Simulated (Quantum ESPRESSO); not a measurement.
## PbSe (Clausthalite): heat capacity C_V against temperature, fitted and tested on a withheld row

System: PbSe (Clausthalite), 1 Pb and 1 Se in the cell, space group Fm-3m. Cell as run: a = 4.268, b = 4.268, c = 4.268 Å, angles 60.0, 60.0, 60.0°, 2 atoms. From the study “PbSe (Clausthalite): from the cell to the phonon bands”.

Method: DFT LDA, scalar-relativistic, plane waves, GBRV ultrasoft pseudopotentials (Quantum ESPRESSO 7.5). Settings shared by all rows: cutoff 40 Ry, 10×10×10 k-mesh, Gaussian occupations, smearing width 0.002 Ry, 2×2×2 q-mesh, acoustic sum rule “simple”, DOS mesh 13×13×13. These are harmonic frequencies at zero temperature: anharmonic shifts and linewidths and thermal expansion are left out. Spin-orbit coupling is left out, which can matter for the heavy elements here. The q mesh stands for a supercell only 8.5 Å across, so branches between the solved wavevectors are rough.

Harmonic thermodynamic functions per atom, summed over the density of states scaled to three modes an atom; melting is ignored.

Computed values, one withheld:

```
temperature (K)  heat capacity C_V (J/mol-atom/K)
              0                              0.00
             50                             16.03
            100                             22.04
            200                             24.16
            300                                 ?
            400                             24.74
            500                             24.82
            600                             24.85
            700                             24.88
            800                             24.89
            900                             24.90
           1000                             24.91
```

Q: What heat capacity C_V should the row at temperature = 300 K hold? Fit a suitable law to the other rows.

**Law.** At high temperature the harmonic heat capacity approaches 3R as C_V = 3R (1 − Θ²/20T² + b/T⁴), a parabola in 1/T², with Θ the second-moment Debye temperature. Only rows above 0.85 × 3R are used. In symbols, C_V = c0 + c1 w + c2 w², w = 10⁴/T², with heat capacity C_V in J/mol-atom/K.

**Fit.** Least squares on 9 rows gives c0 = 24.9417, c1 = -3.2017 and c2 = 0.29999.

```
temperature (K)         w  computed     fit  computed − fit
            100         1     22.04  22.040           0.000
            200      0.25     24.16  24.160           0.000
            400    0.0625     24.74  24.743          -0.003
            500      0.04     24.82  24.814           0.006
            600  0.027778     24.85  24.853          -0.003
            700  0.020408     24.88  24.876           0.004
            800  0.015625     24.89  24.892          -0.002
            900  0.012346     24.90  24.902          -0.002
           1000      0.01     24.91  24.910           0.000
```

The intercept, 24.94, stands against 3R = 24.94 J/(mol K). From the linear term, Θ = √(−20 × 10⁴ c1 / c0) = 160 K.

**Prediction.** At temperature = 300 K, w = 0.11111, so the law predicts 24.590 J/mol-atom/K. The computed value is 24.59 J/mol-atom/K, within one unit of its last digit of the prediction. The row lies between fitted rows, so this is an interpolation. The miss is of the size of the rounding of the printed values.

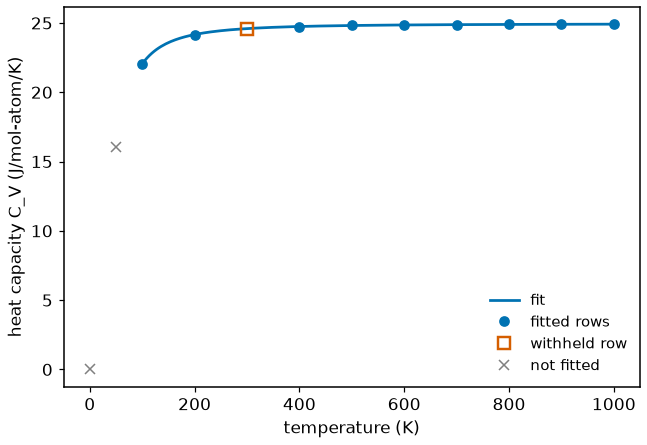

The rows, the fitted law and the withheld row.

Measured cost of this study's runs, whether or not they are used above (LDA, PbSe, 2 atoms, k-mesh 10×10×10, cutoff 40 Ry), on shared hosts:

| program | run | q-mesh | hardware | wall time |
| --- | --- | --- | --- | --- |
| Quantum ESPRESSO's pw.x | SCF | – | 4 MPI ranks of Arm Neoverse V1 | 43 s |
| Quantum ESPRESSO's ph.x | phonons by linear response | 2×2×2 | 4 MPI ranks of Arm Neoverse V1 | 15 min |
| Quantum ESPRESSO's matdyn.x | phonon density of states | 2×2×2 | 1 thread of Arm Neoverse V1 | 3.1 s |

Each time is that of one step. Some steps read the files of earlier runs, which need not all be listed here.

[Host names and launcher messages were left out of these logs when they were recorded.]

[Logs are printed without paths, hosts, clocks, repeated set-up lines and the standing remarks that a program may print on its own settings, such as how far it seeks lower states.]

[Hosts, paths, dates, database ids (printed as entryN), source tags and the programs' standing remarks are cut or masked in the printed files.]
